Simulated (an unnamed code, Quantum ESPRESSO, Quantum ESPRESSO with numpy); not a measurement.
# Quantum ESPRESSO and the unnamed code on the carriers of AlP, part 3 of 4

How far can the band-edge numbers of AlP be trusted? Compute them twice, with different programs.

Quantum ESPRESSO 7.5 and the unnamed code; DFT LDA, scalar-relativistic, plane waves, GBRV ultrasoft pseudopotentials (the session's first sound run).

So far. Step 2 (Ground state, Quantum ESPRESSO): At this level the gap is 1.43 eV on the k-mesh of the self-consistent run, which can miss the band edges. Step 4 (Effective masses, Quantum ESPRESSO): The refined gap is 1.434 eV, within a few meV of the value on the ground-state mesh. The valence top is threefold here, which spin–orbit coupling would split.

The database entry behind the starting cell differs from later determinations by our own check (0.1 to 0.3 % short, probably kX units), so it need not match the best structure at ambient conditions.

## Step 6: Deformation potentials, Quantum ESPRESSO

Levels of different cells share no zero. Differences between bands need none; single edges are taken against the potential at the nuclei.

This step gave:

```
bulk modulus                            : 86.7 GPa
conduction volume potential             : 3.962 eV, from the electrostatic potential at the nuclei
valence volume potential                : 2.063 eV, from the electrostatic potential at the nuclei
C11                                     : 129.8 GPa
C12                                     : 64.9 GPa
C44                                     : 61.7 GPa
shear deformation potential b           : -1.593 eV (Bir-Pikus, valence band at Γ)
shear deformation potential d           : -4.789 eV (Bir-Pikus, valence band at Γ)
Ξu of the X valleys                     : 5.305 eV, Herring-Vogt Xi_u of that conduction valley
effective acoustic potentials           : 5.45, 6.87 eV, electrons and holes, as the scattering model takes them: the volume part, with a shear part where a uniaxial potential or b and d were obtained; below cubic symmetry the r.m.s. over the strain directions that were run, each counted once
volume deformation potential of the gap : 1.9 eV, dE_gap/dlnV
pressure coefficient of the gap         : -21.9 meV/GPa
```

Central differences at +-0.01; hydro per unit volume strain; trig: xy = yz = xz; mean over a degenerate set; potential at the nuclei: smooth potential under a Gaussian of 0.2 Å, mean over atoms; neither reference gives absolute potentials. Deformation, by row:

```csv
strain,band,point,kx (Å⁻¹),ky (Å⁻¹),kz (Å⁻¹),"dE/d(strain), from the electrostatic potential at the nuclei (eV)",the same from the deepest semicore band (eV),lowest branch less the mean (eV),highest branch less the mean (eV)
hydro,conduction,X,-1.153,0,0,3.962,-,-,-
hydro,valence,Γ,0,0,0,2.063,-,0,0
zz,conduction,X,-1.153,0,0,2.192,-,-,-
zz,conduction,X,0,0,-1.153,7.497,-,-,-
zz,valence,Γ,0,0,0,2.063,-,-3.186,1.593
trig,conduction,X,-1.153,0,0,0.065,-,-,-
trig,valence,Γ,0,0,0,-0.002,-,-16.59,8.294
```

One per cent more volume, by uniform scaling, moves the gap of 1.43 eV by +19 meV.

## Step 7: Zone-centre phonons and dielectric response, Quantum ESPRESSO

Polar scattering is set by the two dielectric constants and the longitudinal optical modes, which linear response at the zone centre gives.

This step: DFT LDA, scalar-relativistic, plane waves, GBRV ultrasoft pseudopotentials (Quantum ESPRESSO 7.5).

ph.in

```
phonons
&inputph
   prefix = 'x'
   outdir = './tmp'
   fildyn = 'g.dyn'
   tr2_ph = 1.0d-16
   epsil = .true.
/
0.000000000 0.000000000 0.000000000
```

scf.in

```
&control
   calculation = 'scf'
   prefix = 'x'
   outdir = './tmp'
   pseudo_dir = './pseudo'
   tprnfor = .true.
   tstress = .true.
/
&system
   ibrav = 0
   nat = 2
   ntyp = 2
   ecutwfc = 40.0
   ecutrho = 240.0
   occupations = 'fixed'
   nbnd = 6
/
&electrons
   conv_thr = 1.0d-12
   mixing_beta = 0.7
   electron_maxstep = 100
/
ATOMIC_SPECIES
 Al     26.9815  Al.upf
 P      30.9738  P.upf
CELL_PARAMETERS angstrom
     0.000000000    2.725500000    2.725500000
     2.725500000    0.000000000    2.725500000
     2.725500000    2.725500000    0.000000000
ATOMIC_POSITIONS crystal
 Al     0.000000000   0.000000000   0.000000000
 P      0.250000000   0.250000000   0.250000000
K_POINTS automatic
 8 8 8 0 0 0
```

On the command line:

```console
$ OMP_NUM_THREADS=1 mpirun -n 4 ph.x -nk 4 -in ph.in > ph.out
```

Output:

```text
[banner, memory and clock lines left out]
Program PHONON v.7.5

     ./tmp/x.save/

     IMPORTANT: XC functional enforced from input :
     Exchange-correlation= PZ
                           (   1   1   0   0   0   0   0)
     Any further DFT definition will be discarded
     Please, verify this is what you really want

     G-vector sticks info

     Reading collected, re-writing distributed wavefunctions in ./tmp/

     Number and degeneracy of irreps per q-point
       N         xq(1)         xq(2)         xq(3)   N irreps
       1   0.000000000   0.000000000   0.000000000       2
        3   3

     Calculation of q =    0.0000000   0.0000000   0.0000000

     phonons

     bravais-lattice index     =            0
     lattice parameter (alat)  =       7.2838  a.u.
     unit-cell volume          =     273.2531 (a.u.)^3
     number of atoms/cell      =            2
     number of atomic types    =            2
     kinetic-energy cut-off    =      40.0000  Ry
     charge density cut-off    =     240.0000  Ry
     convergence threshold     =      1.0E-16
     beta                      =       0.7000
     number of iterations used =            4
     Exchange-correlation= PZ
                           (   1   1   0   0   0   0   0)

     celldm(1)=    7.28383  celldm(2)=    0.00000  celldm(3)=    0.00000
     celldm(4)=    0.00000  celldm(5)=    0.00000  celldm(6)=    0.00000

     crystal axes: (cart. coord. in units of alat)
               a(1) = (  0.0000  0.7071  0.7071 )
               a(2) = (  0.7071  0.0000  0.7071 )
               a(3) = (  0.7071  0.7071  0.0000 )

     reciprocal axes: (cart. coord. in units 2 pi/alat)
               b(1) = ( -0.7071  0.7071  0.7071 )
               b(2) = (  0.7071 -0.7071  0.7071 )
               b(3) = (  0.7071  0.7071 -0.7071 )

     Atoms inside the unit cell:

     Cartesian axes

     site n.  atom      mass           positions (alat units)
        1  Al     26.9815   tau(    1) = (    0.00000    0.00000    0.00000  )
        2  P      30.9738   tau(    2) = (    0.35355    0.35355    0.35355  )

     Computing dynamical matrix for
                    q = (   0.0000000   0.0000000   0.0000000 )

     25 Sym.Ops. (with q -> -q+G )

     G cutoff =  322.5311  (  17153 G-vectors)     FFT grid: ( 36, 36, 36)
     G cutoff =  215.0207  (   9377 G-vectors)  smooth grid: ( 30, 30, 30)
     number of k points=    29
                       cart. coord. in units 2pi/alat
        k(    1) = (   0.0000000   0.0000000   0.0000000), wk =   0.0039062
        k(    2) = (   0.0883883   0.0883883  -0.0883883), wk =   0.0312500
        k(    3) = (   0.1767767   0.1767767  -0.1767767), wk =   0.0312500
        k(    4) = (   0.2651650   0.2651650  -0.2651650), wk =   0.0312500
        k(    5) = (  -0.3535534  -0.3535534   0.3535534), wk =   0.0156250
        k(    6) = (   0.1767767   0.0000000   0.0000000), wk =   0.0234375
        k(    7) = (   0.2651650   0.0883883  -0.0883883), wk =   0.0937500
        k(    8) = (   0.3535534   0.1767767  -0.1767767), wk =   0.0937500
        k(    9) = (  -0.2651650  -0.4419417   0.4419417), wk =   0.0937500
        k(   10) = (  -0.1767767  -0.3535534   0.3535534), wk =   0.0937500
        k(   11) = (  -0.0883883  -0.2651650   0.2651650), wk =   0.0937500
        k(   12) = (   0.0000000  -0.1767767   0.1767767), wk =   0.0468750
        k(   13) = (   0.3535534   0.0000000   0.0000000), wk =   0.0234375
        k(   14) = (   0.4419417   0.0883883  -0.0883883), wk =   0.0937500
        k(   15) = (  -0.1767767  -0.5303301   0.5303301), wk =   0.0937500
        k(   16) = (  -0.0883883  -0.4419417   0.4419417), wk =   0.0937500
[...]
k(   22) = (   0.3535534   0.1767767   0.0000000), wk =   0.0937500
        k(   23) = (  -0.2651650  -0.4419417   0.6187184), wk =   0.1875000
        k(   24) = (  -0.1767767  -0.3535534   0.5303301), wk =   0.0937500
        k(   25) = (  -0.1767767  -0.5303301   0.7071068), wk =   0.0937500
        k(   26) = (  -0.0883883  -0.4419417   0.6187184), wk =   0.1875000
        k(   27) = (   0.0000000  -0.3535534   0.5303301), wk =   0.0937500
        k(   28) = (  -0.7071068   0.1767767  -0.0000000), wk =   0.0468750
        k(   29) = (  -0.7071068   0.3535534   0.0000000), wk =   0.0234375

     PseudoPot. # 1 for Al read from file:
     ./pseudo/Al.upf
     Pseudo is Ultrasoft + core correction, Zval =  3.0
     Using radial grid of  893 points,  3 beta functions with:
                l(1) =   0
                l(2) =   1
                l(3) =   2
     Q(r) pseudized with  8 coefficients,  rinner =    0.900   0.900   0.900
                                                       0.900   0.900

     PseudoPot. # 2 for P  read from file:
     ./pseudo/P.upf
     Pseudo is Ultrasoft + core correction, Zval =  5.0
     Using radial grid of  903 points,  6 beta functions with:
                l(1) =   0
                l(2) =   0
                l(3) =   1
                l(4) =   1
                l(5) =   2
                l(6) =   2
     Q(r) pseudized with  8 coefficients,  rinner =    1.300   1.300   1.300
                                                       1.300   1.300

     Mode symmetry, T_d (-43m)  point group:

     Electric field:
     Dielectric constant
     Born effective charges as d Force / d E

     Atomic displacements:
     There are    2 irreducible representations

     Representation     1      3 modes -  To be done

     Representation     2      3 modes -  To be done

     Alpha used in Ewald sum =   2.5000

     Electric Fields Calculation

      thresh= 1.000E-02 alpha_mix =  0.700 |ddv_scf|^2 =  4.212E-07

      thresh= 6.490E-05 alpha_mix =  0.700 |ddv_scf|^2 =  3.310E-08

      thresh= 1.819E-05 alpha_mix =  0.700 |ddv_scf|^2 =  1.923E-10

      thresh= 1.387E-06 alpha_mix =  0.700 |ddv_scf|^2 =  1.034E-12

      thresh= 1.017E-07 alpha_mix =  0.700 |ddv_scf|^2 =  1.746E-14

      thresh= 1.321E-08 alpha_mix =  0.700 |ddv_scf|^2 =  5.220E-17

     End of electric fields calculation

          Dielectric constant in cartesian axis

          (       8.645479847      -0.000000000      -0.000000000 )
          (      -0.000000000       8.645479847       0.000000000 )
          (      -0.000000000       0.000000000       8.645479847 )

          Effective charges (d Force / dE) in cartesian axis without acoustic sum rule applied (asr)

           atom    1  Al    Mean Z*:        2.20502
      Ex  (        2.20502       -0.00000        0.00000 )
      Ey  (       -0.00000        2.20502       -0.00000 )
      Ez  (        0.00000       -0.00000        2.20502 )
           atom    2  P     Mean Z*:       -2.25715
      Ex  (       -2.25715        0.00000       -0.00000 )
      Ey  (        0.00000       -2.25715       -0.00000 )
      Ez  (        0.00000       -0.00000       -2.25715 )

          Effective charges Sum: Mean:       -0.05213
             -0.05213        0.00000        0.00000
              0.00000       -0.05213       -0.00000
             -0.00000       -0.00000       -0.05213

          Effective charges (d Force / dE) in cartesian axis with asr applied:
           atom    1  Al    Mean Z*:        2.23109
      E*x (        2.23109       -0.00000        0.00000 )
      E*y (       -0.00000        2.23109        0.00000 )
      E*z (       -0.00000        0.00000        2.23109 )
           atom    2  P     Mean Z*:       -2.23109
      E*x (       -2.23109        0.00000       -0.00000 )
      E*y (        0.00000       -2.23109       -0.00000 )
      E*z (        0.00000       -0.00000       -2.23109 )

     Representation #   1 modes #   1   2   3

     Self-consistent Calculation

      thresh= 1.000E-02 alpha_mix =  0.700 |ddv_scf|^2 =  9.252E-08

      thresh= 3.042E-05 alpha_mix =  0.700 |ddv_scf|^2 =  7.118E-09

      thresh= 8.437E-06 alpha_mix =  0.700 |ddv_scf|^2 =  1.319E-10

      thresh= 1.149E-06 alpha_mix =  0.700 |ddv_scf|^2 =  3.452E-13

      thresh= 5.875E-08 alpha_mix =  0.700 |ddv_scf|^2 =  1.061E-14

      thresh= 1.030E-08 alpha_mix =  0.700 |ddv_scf|^2 =  3.103E-17

     End of self-consistent calculation

     Convergence has been achieved

     Representation #   2 modes #   4   5   6

     Self-consistent Calculation

      thresh= 1.000E-02 alpha_mix =  0.700 |ddv_scf|^2 =  9.928E-09

      thresh= 9.964E-06 alpha_mix =  0.700 |ddv_scf|^2 =  7.633E-10

      thresh= 2.763E-06 alpha_mix =  0.700 |ddv_scf|^2 =  1.832E-11

      thresh= 4.280E-07 alpha_mix =  0.700 |ddv_scf|^2 =  1.798E-13

      thresh= 4.241E-08 alpha_mix =  0.700 |ddv_scf|^2 =  4.498E-15

      thresh= 6.707E-09 alpha_mix =  0.700 |ddv_scf|^2 =  4.145E-17

     End of self-consistent calculation

     Convergence has been achieved

     Number of q in the star =    1
     List of q in the star:
          1   0.000000000   0.000000000   0.000000000

          Dielectric constant in cartesian axis

          (       8.645479847      -0.000000000      -0.000000000 )
          (      -0.000000000       8.645479847       0.000000000 )
          (      -0.000000000       0.000000000       8.645479847 )

          Effective charges (d Force / dE) in cartesian axis without acoustic sum rule applied (asr)

           atom    1  Al    Mean Z*:        2.20502
      Ex  (        2.20502       -0.00000        0.00000 )
      Ey  (       -0.00000        2.20502       -0.00000 )
      Ez  (        0.00000       -0.00000        2.20502 )
           atom    2  P     Mean Z*:       -2.25715
      Ex  (       -2.25715        0.00000       -0.00000 )
      Ey  (        0.00000       -2.25715       -0.00000 )
      Ez  (        0.00000       -0.00000       -2.25715 )

          Effective charges Sum: Mean:       -0.05213
             -0.05213        0.00000        0.00000
              0.00000       -0.05213       -0.00000
             -0.00000       -0.00000       -0.05213

          Effective charges (d Force / dE) in cartesian axis with asr applied:
           atom    1  Al    Mean Z*:        2.23109
      E*x (        2.23109       -0.00000        0.00000 )
      E*y (       -0.00000        2.23109        0.00000 )
      E*z (       -0.00000        0.00000        2.23109 )
           atom    2  P     Mean Z*:       -2.23109
      E*x (       -2.23109        0.00000       -0.00000 )
      E*y (        0.00000       -2.23109       -0.00000 )
      E*z (        0.00000       -0.00000       -2.23109 )

     Diagonalizing the dynamical matrix

     q = (    0.000000000   0.000000000   0.000000000 )

 **************************************************************************
     freq (    1) =      -0.278074 [THz] =      -9.275559 [cm-1]
     freq (    2) =      -0.278074 [THz] =      -9.275559 [cm-1]
     freq (    3) =      -0.278074 [THz] =      -9.275559 [cm-1]
     freq (    4) =      13.071692 [THz] =     436.024709 [cm-1]
     freq (    5) =      13.071692 [THz] =     436.024709 [cm-1]
     freq (    6) =      13.071692 [THz] =     436.024709 [cm-1]
 **************************************************************************

     Mode symmetry, T_d (-43m)  point group:

     freq (   1-   3) =         -9.3  [cm-1]   --> T_2  G_15 P_4   I+R
     freq (   4-   6) =        436.0  [cm-1]   --> T_2  G_15 P_4   I+R
```

Numbers from this step:

```
Γ frequencies : -9.28, -9.28, -9.28, 436.0, 436.0, 436.0 cm⁻¹ (negative: imaginary), no sum rule, no LO-TO term
Γ symmetry    : T_2 G_15 P_4 I+R, T_2 G_15 P_4 I+R, T_2 G_15 P_4 I+R, T_2 G_15 P_4 I+R, T_2 G_15 P_4 I+R, T_2 G_15 P_4 I+R
```

ε∞:

```
8.65 0.00 0.00
0.00 8.65 0.00
0.00 0.00 8.65
```

Born charge (rows field, columns displacement), before the sum rule (e), principal values of the symmetric part by kind of site:

```csv
atom,atoms with these values,low,middle,high,mean
Al1,1,2.21,2.21,2.21,2.21
P2,1,-2.26,-2.26,-2.26,-2.26
```

In full for Al1:

```
2.21 0.00 0.00
0.00 2.21 0.00
0.00 0.00 2.21
```

Normalised displacements of the dynamical-matrix file; no sum rule. The modes at Γ (shares of kinetic energy by element, %) (negative means imaginary):

```csv
mode,frequency (cm⁻¹),symmetry,Al %,P %
1,-9.3,T_2 G_15 P_4 I+R,47,53
2,-9.3,T_2 G_15 P_4 I+R,47,53
3,-9.3,T_2 G_15 P_4 I+R,47,53
4,436.0,T_2 G_15 P_4 I+R,53,47
5,436.0,T_2 G_15 P_4 I+R,53,47
6,436.0,T_2 G_15 P_4 I+R,53,47
```

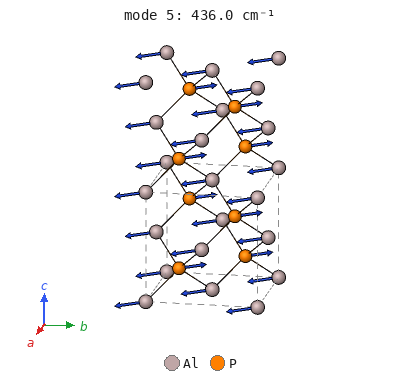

Displacement patterns of mode 5 at Γ; arrows are exaggerated. Bonds to atoms that aren't drawn are left out. 1×1×2 conventional cells are drawn. Some periodic images of atoms are drawn too.

## Step 8: Modes, infrared intensities and the static constant, Quantum ESPRESSO

The dynamical matrix is diagonalised with the sum rule, and the modes' dipoles give the ionic part of the static constant.

dynmat.in

```
&input
   fildyn = 'g.dyn'
   asr = 'simple'
   fileig = 'dynmat.eig'
   lperm = .true.
/
```

On the command line:

```console
$ dynmat.x -in dynmat.in > dynmat.out
```

Output:

```text
[banner, memory and clock lines left out]
Program DYNMAT v.7.5

     Reading Dynamical Matrix from file g.dyn
     ...Force constants read
     ...epsilon and Z* read
     A direction for q was not specified:TO-LO splitting will be absent

     Polarizability (A^3 units)
     multiply by 0.281810 for Clausius-Mossotti correction
        24.635617   -0.000000   -0.000000
        -0.000000   24.635617    0.000000
        -0.000000    0.000000   24.635617

     IR activities are in (D/A)^2/amu units

# mode   [cm-1]    [THz]      IR
    1      0.00    0.0000    0.0000
    2      0.00    0.0000    0.0000
    3      0.00    0.0000    0.0000
    4    436.12   13.0746    7.9640
    5    436.12   13.0746    7.9640
    6    436.12   13.0746    7.9640

Electronic dielectric permittivity tensor (relative, adimensional)
         8.645480   -0.000000   -0.000000
        -0.000000    8.645480    0.000000
        -0.000000    0.000000    8.645480

 ... with zone-center polar mode contributions
        10.850960    0.000000    0.000000
         0.000000   10.850960    0.000000
         0.000000    0.000000   10.850960
```

This step gave:

| Item | Value |
| --- | --- |
| frequencies | 0, 0, 0, 436.1, 436.1, 436.1 cm⁻¹ |

Unit eigenvectors of the mass-weighted matrix after the sum rule; no LO-TO term. Modes at Γ, with each element's share of the kinetic energy:

```csv
mode,frequency (cm⁻¹),symmetry,Al %,P %
1,0.0,T_2 G_15 P_4 I+R,47,53
2,0.0,T_2 G_15 P_4 I+R,47,53
3,0.0,T_2 G_15 P_4 I+R,47,53
4,436.1,T_2 G_15 P_4 I+R,53,47
5,436.1,T_2 G_15 P_4 I+R,53,47
6,436.1,T_2 G_15 P_4 I+R,53,47
```

Each mode apart, no LO-TO term. Infrared lines, with heights relative to the strongest:

```csv
position (cm⁻¹),lines merged,label,"IR intensity, relative"
436,3,T_2 G_15 P_4 I+R,100
```

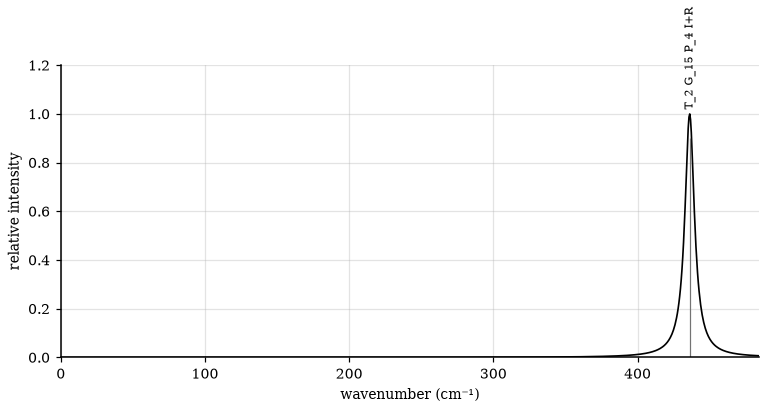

The infrared spectrum, broadened with Lorentzians of width 8 cm⁻¹; bars mark the lines.

ε₀ (ions relaxed, fixed cell):

```
10.85  0.00  0.00
 0.00 10.85  0.00
 0.00  0.00 10.85
```

[end of part 3 of 4]

[Launcher and loader lines and one remark on files are left out of these logs.]

[Logs are printed without paths, hosts, clocks, repeated set-up lines and the standing remarks that a program may print on its own settings, such as how far it seeks lower states.]

[Hosts, paths, dates, database ids (printed as entryN), source tags and the programs' standing remarks are cut or masked in the printed files.]
